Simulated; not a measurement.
**LaIrSi3: geometry relaxation (part 1 of 2)**

- system: LaIrSi3 (5 atoms in the cell)
- method: DFT r2SCAN, scalar-relativistic, plane waves, PAW, no spin polarisation

The structure derives from an entry of the Crystallography Open Database. Figures and captions count atoms from 1; the log counts them from 0 in places.

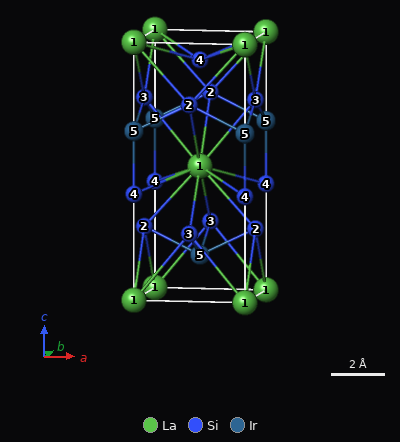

*The starting structure (ball-and-stick view of the cell 2 times as large as that of the calculation, set on its symmetry axes, seen slightly off an axis; atoms are numbered from 1 in the order of the input). An atom can appear more than once, as a periodic image.*

The input
```yaml
crystal:
  lattice:
    - [-2.14610628, 2.14610628, 4.93132883]
    - [2.14610628, -2.14610628, 4.93132883]
    - [2.14610628, 2.14610628, -4.93132883]
  atoms:
    - { symbol: La, position: [0.0, 0.0, 0.0] }
    - { symbol: Si, position: [0.7615, 0.2615, 0.5] }
    - { symbol: Si, position: [0.2615, 0.7615, 0.5] }
    - { symbol: Si, position: [0.4112, 0.4112, 0.0] }
    - { symbol: Ir, position: [0.6553, 0.6553, 0.0] }
basis:
  ecutwfc: 500
kpoints:
  mp_grid: { grid: [10, 10, 10] }
hamiltonian:
  xc: r2scan
scf:
  occupations: { method: gaussian, width: 0.05 }
output:
  forces: true
  stress: true
  eigenvalues: true
  write_density: true
  write_potential: true
  elf: true
  volumetric_format: npy
relax:
  adjacent_minimum: "off"
  f_tol: 0.005
  max_steps: 80
  cell: { stress_tol: 0.05 }
```

Hardware: 8 threads of Arm Neoverse V2, 24 GiB of memory available, shared host.

Launched with:
```bash
dft run input.yaml --threads 8 --pin off --max-ram 14336MiB --backend cpu --events-out ev --progress --plain --runs-dir out
```

Output
```
Engine: dft, aarch64-unknown-linux-gnu
Pseudopotentials: kind: paw
Pseudopotential: La, paw, valence charge 11, recommended cutoff 500 eV (meta_gga), La.paw
Pseudopotential: Si, paw, valence charge 4, recommended cutoff 500 eV (meta_gga), Si.paw
Pseudopotential: Ir, paw, valence charge 17, recommended cutoff 500 eV (meta_gga), Ir.paw
Functional definition: r2SCAN
  parameter k0 = 0.174
  parameter k1 = 0.065
  parameter a1 = 4.9479
  exchange = r2scan_x(k0 = k0, k1 = k1, a1 = a1)
  correlation = r2scan_c
Crystal: 5 atoms, lattice volume = 90.850 Å³
Basis set: ecut = 500 eV, 2321 PW (Γ), exchange–correlation on 180×180×180 points (64 copies of the dense FFT grid, shifted against one another)
Bands: 25, of which v1, the nominal top of the filled ones, is band 20 counted from 1 (19 counted from 0)
Symmetry: 8 space group operations
Space group: I4mm (ITA 107), of the structure as read, at distance tolerance 4.5e-5 Å
k-points: 102 of 1000 (time reversal used)
Non-local potential: La, projectors of the file, l = 0: 3, l = 1: 2, l = 2: 2, l = 3: 3
Non-local potential: Si, projectors of the file, l = 0: 2, l = 1: 2, l = 2: 2
Non-local potential: Ir, projectors of the file, l = 0: 3, l = 1: 2, l = 2: 2, l = 3: 1
PAW form: soft (Blöchl's): semilocal exchange-correlation on the pseudo side does not see the compensation charge
PAW frozen core: La, regenerated for the run's functional (the file was generated under x = pbe(κ = 0.804, μ = 0.2195149727645171), c = pbe(β = 0.06672455060314922))
PAW frozen core: Si, regenerated for the run's functional (the file was generated under x = pbe(κ = 0.804, μ = 0.2195149727645171), c = pbe(β = 0.06672455060314922))
PAW frozen core: Ir, regenerated for the run's functional (the file was generated under x = pbe(κ = 0.804, μ = 0.2195149727645171), c = pbe(β = 0.06672455060314922))
PAW one-centre angular grid: La, 974 points (default); XC on 160 Gauss nodes
PAW one-centre angular grid: Si, 302 points (default); XC on 160 Gauss nodes
PAW one-centre angular grid: Ir, 590 points (default); XC on 160 Gauss nodes
Initial density: superposition of atomic densities (neutral atoms: chi_scale 0, normalization atom), corrected by the library's trained network
Initial wavefunctions: pseudopotential atomic-orbital guess
Functional: x = r2scan, c = r2scan; τ floored in thin density (d = 2e-4 eV/Å³)
SCF iter   1: F=—  HF=-20135.010949 eV  |F-HF|=—  |Δ(HF+E_count)|=         —  Δρ=1.33e-2  dr2=3.43e-1  dr2_τ=1.09e-1  ethr=1.77e-3  ⟨swp⟩=6.1  Hψ=12362  notcnv=0
preconditioner: auto → Kerker (q_TF=auto, 2.380 Å⁻¹)  [metal: Δε(μ)=0.011 eV  Ē_g=9.330 eV  σ=0.050 eV  W_gap=0.13  n_scr=14 (ndim 8)  ℏωp=21.3 eV  f_vac=0.000  D(μ)=2.21/eV (n_scr^D=14)]
SCF iter   2: F=—  HF=-20135.064509 eV  |F-HF|=—  |Δ(HF+E_count)|=   5.36e-2  Δρ=5.00e-3  dr2=2.61e-2  dr2_τ=1.75e-2  ethr=8.56e-4  ⟨swp⟩=3.2  Hψ=4927  notcnv=0  defer=79
SCF iter   3: F=—  HF=-20135.065407 eV  |F-HF|=—  |Δ(HF+E_count)|=   8.98e-4  Δρ=2.77e-3  dr2=1.04e-2  dr2_τ=2.69e-4  ethr=6.51e-5  ⟨swp⟩=3.5  Hψ=4235  notcnv=0  defer=80
SCF iter   4: F=—  HF=-20135.064959 eV  |F-HF|=—  |Δ(HF+E_count)|=   4.48e-4  Δρ=5.72e-4  dr2=3.13e-4  dr2_τ=1.90e-5  ethr=2.61e-5  ⟨swp⟩=3.3  Hψ=4771  notcnv=0  defer=80
SCF iter   5: F=—  HF=-20135.065036 eV  |F-HF|=—  |Δ(HF+E_count)|=   7.73e-5  Δρ=1.62e-4  dr2=5.30e-5  dr2_τ=1.88e-6  ethr=7.81e-7  ⟨swp⟩=2.0  Hψ=4545  notcnv=0  defer=80
SCF iter   6: F=—  HF=-20135.065033 eV  |F-HF|=—  |Δ(HF+E_count)|=   3.71e-6  Δρ=5.27e-5  dr2=4.28e-6  dr2_τ=2.60e-7  ethr=1.33e-7  ⟨swp⟩=2.0  Hψ=4127  notcnv=0  defer=78
SCF iter   7: F=—  HF=-20135.065033 eV  |F-HF|=—  |Δ(HF+E_count)|=   1.60e-7  Δρ=1.56e-5  dr2=5.12e-7  dr2_τ=1.07e-8  ethr=1.07e-8  ⟨swp⟩=2.8  Hψ=4093  notcnv=0  defer=78
SCF iter   8: F=-20135.065033 eV  HF=-20135.065033 eV  |F-HF|=1.51e-8  |Δ(HF+E_count)|=   1.27e-8  Δρ=3.36e-6  dr2=3.01e-8  dr2_τ=2.57e-10  ethr=2.50e-10  ⟨swp⟩=14.6  Hψ=19714  notcnv=0
SCF 1 converged in 8 iterations: F = -20135.065033 eV  dr2 = 3.01e-8
  greatest PAW one-centre occupation: 1.000 electrons in one spin orbital (limit 2), on the Ir atom at site 4 (counted from 0), in its partial waves of l = 1
relax step   1: F+E_penalty+E_count = -20135.06503262 eV  Δ(F+E_penalty+E_count) = +0.000e0 eV  max|allowed force component| = 2.334e-1 eV/Å  Δτ_max = 0.0000 Å  P = -0.191 GPa  Ω = 90.850 Å³  (8 SCF iters, dr2 threshold 1.00e-7 eV, accepted)
Crystal: 5 atoms, lattice volume = 90.591 Å³
Basis set: ecut = 500 eV, 2305 PW (Γ), exchange–correlation on 180×180×180 points (64 copies of the dense FFT grid, shifted against one another)
Initial density: handed on by an earlier stage of this run
Initial wavefunctions: those handed on with the density
iter 1 solved again at ethr=2.33e-5 eV; its pass at ethr=3.10e-3 eV (dr2=9.33e-3 eV) is discarded
SCF iter   1: F=—  HF=-20135.059001 eV  |F-HF|=—  |Δ(HF+E_count)|=         —  Δρ=1.79e-3  dr2=9.21e-3  dr2_τ=7.09e-3  ethr=2.33e-5  ⟨swp⟩=2.0  Hψ=15184  notcnv=0
preconditioner: auto → Kerker (q_TF=auto, 2.381 Å⁻¹)  [metal: Δε(μ)=0.019 eV  Ē_g=9.140 eV  σ=0.050 eV  W_gap=0.21  n_scr=14 (ndim 8)  ℏωp=21.4 eV  f_vac=0.000  D(μ)=2.26/eV (n_scr^D=14)]
SCF iter   2: F=—  HF=-20135.067609 eV  |F-HF|=—  |Δ(HF+E_count)|=   8.61e-3  Δρ=9.82e-4  dr2=2.82e-3  dr2_τ=1.02e-4  ethr=2.30e-5  ⟨swp⟩=2.0  Hψ=4555  notcnv=0
SCF iter   3: F=—  HF=-20135.067047 eV  |F-HF|=—  |Δ(HF+E_count)|=   5.62e-4  Δρ=4.87e-4  dr2=6.92e-4  dr2_τ=1.19e-4  ethr=7.04e-6  ⟨swp⟩=2.1  Hψ=3532  notcnv=0
SCF iter   4: F=—  HF=-20135.066946 eV  |F-HF|=—  |Δ(HF+E_count)|=   1.01e-4  Δρ=1.69e-4  dr2=3.45e-5  dr2_τ=1.12e-6  ethr=1.73e-6  ⟨swp⟩=2.0  Hψ=3517  notcnv=0
SCF iter   5: F=—  HF=-20135.066960 eV  |F-HF|=—  |Δ(HF+E_count)|=   1.49e-5  Δρ=6.88e-5  dr2=4.67e-6  dr2_τ=4.57e-7  ethr=8.61e-8  ⟨swp⟩=2.0  Hψ=4023  notcnv=0
SCF iter   6: F=-20135.066963 eV  HF=-20135.066963 eV  |F-HF|=5.02e-8  |Δ(HF+E_count)|=   2.33e-6  Δρ=1.04e-5  dr2=1.12e-7  dr2_τ=7.60e-9  ethr=1.25e-9  ⟨swp⟩=10.1  Hψ=21491  notcnv=0
SCF 2 converged in 6 iterations: F = -20135.066963 eV  dr2 = 1.12e-7
relax step   2: F+E_penalty+E_count = -20135.06696288 eV  Δ(F+E_penalty+E_count) = -1.930e-3 eV  max|allowed force component| = 1.356e-1 eV/Å  Δτ_max = 0.0264 Å  P = +0.175 GPa  Ω = 90.591 Å³  energy of the carried Pulay correction = +6.161e-5 eV  (6 SCF iters, dr2 threshold 5.00e-7 eV, accepted)
Crystal: 5 atoms, lattice volume = 90.640 Å³
Basis set: ecut = 500 eV, 2307 PW (Γ), exchange–correlation on 180×180×180 points (64 copies of the dense FFT grid, shifted against one another)
iter 1 solved again at ethr=6.66e-6 eV; its pass at ethr=3.10e-3 eV (dr2=2.67e-3 eV) is discarded
SCF iter   1: F=—  HF=-20135.064848 eV  |F-HF|=—  |Δ(HF+E_count)|=         —  Δρ=9.64e-4  dr2=2.62e-3  dr2_τ=6.39e-3  ethr=6.66e-6  ⟨swp⟩=2.0  Hψ=14766  notcnv=0
preconditioner: auto → Kerker (q_TF=auto, 2.381 Å⁻¹)  [metal: Δε(μ)=0.016 eV  Ē_g=9.147 eV  σ=0.050 eV  W_gap=0.18  n_scr=14 (ndim 8)  ℏωp=21.4 eV  f_vac=0.000  D(μ)=2.33/eV (n_scr^D=14)]
SCF iter   2: F=—  HF=-20135.068423 eV  |F-HF|=—  |Δ(HF+E_count)|=   3.57e-3  Δρ=5.12e-4  dr2=7.31e-4  dr2_τ=3.04e-5  ethr=6.54e-6  ⟨swp⟩=2.0  Hψ=4157  notcnv=0
SCF iter   3: F=—  HF=-20135.068286 eV  |F-HF|=—  |Δ(HF+E_count)|=   1.37e-4  Δρ=2.58e-4  dr2=2.00e-4  dr2_τ=3.11e-5  ethr=1.83e-6  ⟨swp⟩=2.6  Hψ=3891  notcnv=0
SCF iter   4: F=—  HF=-20135.068245 eV  |F-HF|=—  |Δ(HF+E_count)|=   4.09e-5  Δρ=8.28e-5  dr2=9.93e-6  dr2_τ=2.99e-7  ethr=4.99e-7  ⟨swp⟩=2.0  Hψ=3452  notcnv=0
SCF iter   5: F=—  HF=-20135.068247 eV  |F-HF|=—  |Δ(HF+E_count)|=   2.56e-6  Δρ=3.71e-5  dr2=1.09e-6  dr2_τ=8.77e-8  ethr=2.48e-8  ⟨swp⟩=2.0  Hψ=4065  notcnv=0
SCF iter   6: F=-20135.068248 eV  HF=-20135.068248 eV  |F-HF|=1.25e-8  |Δ(HF+E_count)|=   8.25e-7  Δρ=4.79e-6  dr2=1.98e-8  dr2_τ=2.32e-9  ethr=1.25e-9  ⟨swp⟩=11.5  Hψ=19908  notcnv=0
SCF 3 converged in 6 iterations: F = -20135.068248 eV  dr2 = 1.98e-8
  Residual-converged pass: ⟨swp⟩=1.0  Hψ=2961  notcnv=0  max |occ|·‖R‖ = 7.1e-9 eV (tolerance 1.0e-8 eV)  dr2=1.98e-8  dr2_τ=2.32e-9  dr2_onsite=1.54e-9  max |Δocc| = 5.2e-10
relax step   3: F+E_penalty+E_count = -20135.06824817 eV  Δ(F+E_penalty+E_count) = -1.285e-3 eV  max|allowed force component| = 1.038e-2 eV/Å  Δτ_max = 0.0134 Å  P = +0.056 GPa  Ω = 90.640 Å³  energy of the carried Pulay correction = +4.992e-5 eV  (6 SCF iters, dr2 threshold 5.00e-7 eV, accepted)
Crystal: 5 atoms, lattice volume = 90.694 Å³
iter 1 solved again at ethr=9.75e-8 eV; its pass at ethr=3.10e-3 eV (dr2=3.90e-5 eV) is discarded
SCF iter   1: F=—  HF=-20135.068188 eV  |F-HF|=—  |Δ(HF+E_count)|=         —  Δρ=1.38e-4  dr2=3.50e-5  dr2_τ=2.79e-4  ethr=9.75e-8  ⟨swp⟩=2.3  Hψ=16270  notcnv=0
preconditioner: auto → Kerker (q_TF=auto, 2.380 Å⁻¹)  [metal: Δε(μ)=0.020 eV  Ē_g=9.142 eV  σ=0.050 eV  W_gap=0.21  n_scr=14 (ndim 8)  ℏωp=21.4 eV  f_vac=0.000  D(μ)=2.29/eV (n_scr^D=14)]
SCF iter   2: F=—  HF=-20135.068311 eV  |F-HF|=—  |Δ(HF+E_count)|=   1.23e-4  Δρ=7.96e-5  dr2=1.12e-5  dr2_τ=2.01e-7  ethr=8.76e-8  ⟨swp⟩=2.0  Hψ=4482  notcnv=0
SCF iter   3: F=—  HF=-20135.068310 eV  |F-HF|=—  |Δ(HF+E_count)|=   1.08e-6  Δρ=2.46e-5  dr2=1.25e-6  dr2_τ=1.32e-7  ethr=2.80e-8  ⟨swp⟩=2.1  Hψ=3632  notcnv=0
SCF iter   4: F=—  HF=-20135.068310 eV  |F-HF|=—  |Δ(HF+E_count)|=   1.42e-8  Δρ=1.22e-5  dr2=2.22e-7  dr2_τ=7.54e-9  ethr=3.12e-9  ⟨swp⟩=2.1  Hψ=3602  notcnv=0
SCF iter   5: F=—  HF=-20135.068310 eV  |F-HF|=—  |Δ(HF+E_count)|=   2.72e-8  Δρ=7.99e-6  dr2=9.46e-8  dr2_τ=2.10e-8  ethr=5.54e-10  ⟨swp⟩=2.0  Hψ=3633  notcnv=0
SCF iter   6: F=-20135.068310 eV  HF=-20135.068310 eV  |F-HF|=1.27e-10  |Δ(HF+E_count)|=   5.33e-9  Δρ=1.46e-6  dr2=2.41e-9  dr2_τ=6.88e-11  ethr=1.01e-10  ⟨swp⟩=8.3  Hψ=15328  notcnv=0
SCF 4 converged in 6 iterations: F = -20135.068310 eV  dr2 = 2.41e-9
relax step   4: F+E_penalty+E_count = -20135.06831008 eV  Δ(F+E_penalty+E_count) = -6.190e-5 eV  max|allowed force component| = 7.113e-3 eV/Å  Δτ_max = 0.0010 Å  P = +0.002 GPa  Ω = 90.694 Å³  energy of the carried Pulay correction = +3.712e-5 eV  (6 SCF iters, dr2 threshold 4.05e-8 eV, accepted)
Crystal: 5 atoms, lattice volume = 90.696 Å³
iter 1 solved again at ethr=3.13e-9 eV; its pass at ethr=3.10e-3 eV (dr2=1.25e-6 eV) is discarded
SCF iter   1: F=—  HF=-20135.068311 eV  |F-HF|=—  |Δ(HF+E_count)|=         —  Δρ=2.51e-5  dr2=1.27e-6  dr2_τ=4.76e-7  ethr=3.13e-9  ⟨swp⟩=2.3  Hψ=15133  notcnv=0
preconditioner: auto → Kerker (q_TF=auto, 2.380 Å⁻¹)  [metal: Δε(μ)=0.020 eV  Ē_g=9.142 eV  σ=0.050 eV  W_gap=0.21  n_scr=14 (ndim 8)  ℏωp=21.4 eV  f_vac=0.000  D(μ)=2.30/eV (n_scr^D=14)]
SCF iter   2: F=—  HF=-20135.068312 eV  |F-HF|=—  |Δ(HF+E_count)|=   1.06e-6  Δρ=1.49e-5  dr2=4.48e-7  dr2_τ=7.68e-9  ethr=3.13e-9  ⟨swp⟩=2.1  Hψ=4141  notcnv=0
SCF iter   3: F=—  HF=-20135.068312 eV  |F-HF|=—  |Δ(HF+E_count)|=   8.21e-8  Δρ=5.87e-6  dr2=7.16e-8  dr2_τ=1.62e-8  ethr=1.12e-9  ⟨swp⟩=2.0  Hψ=3650  notcnv=0
SCF iter   4: F=—  HF=-20135.068312 eV  |F-HF|=—  |Δ(HF+E_count)|=   7.97e-9  Δρ=1.93e-6  dr2=6.19e-9  dr2_τ=1.79e-10  ethr=1.79e-10  ⟨swp⟩=2.0  Hψ=3358  notcnv=0
SCF iter   5: F=-20135.068312 eV  HF=-20135.068312 eV  |F-HF|=7.28e-12  |Δ(HF+E_count)|=   1.19e-9  Δρ=8.79e-7  dr2=1.03e-9  dr2_τ=7.52e-11  ethr=7.91e-12  ⟨swp⟩=7.0  Hψ=13663  notcnv=0
SCF 5 converged in 5 iterations: F = -20135.068312 eV  dr2 = 1.03e-9
relax step   5: F+E_penalty+E_count = -20135.06831236 eV  Δ(F+E_penalty+E_count) = -2.285e-6 eV  max|allowed force component| = 1.586e-3 eV/Å  Δτ_max = 0.0005 Å  P = +0.005 GPa  Ω = 90.696 Å³  energy of the carried Pulay correction = +3.662e-5 eV  (5 SCF iters, dr2 threshold 3.16e-9 eV, accepted)
Initial wavefunctions: pseudopotential atomic-orbital guess (no wavefunctions were taken with the density)
iter 1 solved again at ethr=1.60e-7 eV; its pass at ethr=3.10e-3 eV (dr2=6.39e-5 eV) is discarded
SCF iter   1: F=—  HF=-20135.068280 eV  |F-HF|=—  |Δ(HF+E_count)|=         —  Δρ=2.52e-5  dr2=1.25e-8  dr2_τ=1.32e-8  ethr=1.60e-7  ⟨swp⟩=3.2  Hψ=19367  notcnv=0
eigensolver tolerance schedule: the retry pair's looser diagonalisation over-reported the residual by 5124.64 of it (diagonalisation noise at 0.36 of the residual, at the tolerance the schedule requests for it); recorded, not acted on — ethr = c·dr2/N_el stays at c = 1.0e-1
SCF iter   2: F=—  HF=-20135.068275 eV  |F-HF|=—  |Δ(HF+E_count)|=   5.72e-6  Δρ=1.27e-5  dr2=3.24e-9  dr2_τ=3.46e-8  ethr=3.12e-11  ⟨swp⟩=2.8  Hψ=5052  notcnv=0
SCF iter   3: F=—  HF=-20135.068276 eV  |F-HF|=—  |Δ(HF+E_count)|=   1.46e-6  Δρ=5.01e-7  dr2=1.96e-10  dr2_τ=3.76e-11  ethr=8.11e-12  ⟨swp⟩=2.0  Hψ=4186  notcnv=0
SCF iter   4: F=—  HF=-20135.068276 eV  |F-HF|=—  |Δ(HF+E_count)|=   1.07e-9  Δρ=2.10e-7  dr2=6.43e-11  dr2_τ=6.49e-12  ethr=1.00e-12  ⟨swp⟩=8.1  Hψ=13831  notcnv=0
SCF iter   5: F=-20135.068276 eV  HF=-20135.068276 eV  |F-HF|=3.27e-11  |Δ(HF+E_count)|=  3.64e-11  Δρ=1.26e-7  dr2=2.48e-11  dr2_τ=6.46e-12  ethr=1.00e-12  ⟨swp⟩=6.0  Hψ=11490  notcnv=0
SCF 6 converged in 5 iterations: F = -20135.068276 eV  dr2 = 2.48e-11
relax step   6: F+E_penalty+E_count = -20135.06827619 eV  Δ(F+E_penalty+E_count) = +3.617e-5 eV  max|allowed force component| = 1.577e-3 eV/Å  Δτ_max = 0.0000 Å  P = +0.005 GPa  Ω = 90.696 Å³  stress off target by 7.07e-3 GPa  SCF on the basis re-selected at this cell (its energy is not comparable with the rows above)  (5 SCF iters)
```

Cost: the r2SCAN cell relaxation behind this (5 atoms in its input) took 39 s of wall time on 8 threads of Arm Neoverse V2. The machine was shared, so the time is rough. The program was a development build.
